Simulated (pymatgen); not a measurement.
# BaTa₂Bi₂O₉ with part of its O replaced by S

BaTa₂Bi₂O₉ (space group I4/mmm, No. 139); a = 3.926 Å and c = 25.587 Å. Kinematic patterns for neutrons of 1.594 Å, with 40 % of the O atoms replaced at random by S. Each pattern is scaled to its strongest line.

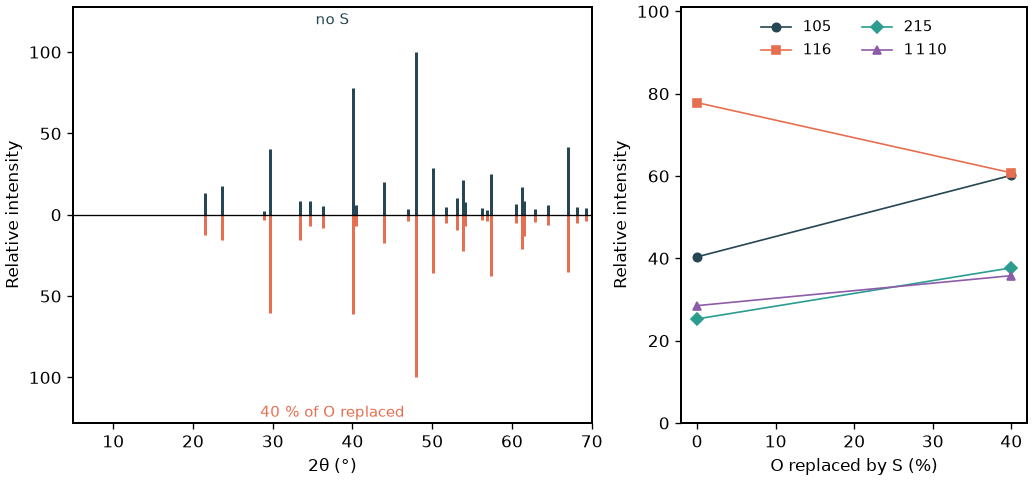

(105) at 29.65° changes most, from 40 % of the strongest line to 60 %. For neutrons O has a scattering length of 5.8 fm and S one of 2.8 fm, so the site's average goes to 4.6 fm. The cell was kept fixed, so the lines stay where they are; in a real solid solution the lattice constants would change too and shift them.

Unless a measurement is named, the values are calculated.

What the underlying runs cost (pymatgen, neutron powder pattern, BaTa2Bi2O9): 2 runs, 1.2 to 1.3 s each, on 1 thread of AMD EPYC 9R45 (Zen 5), shared host.
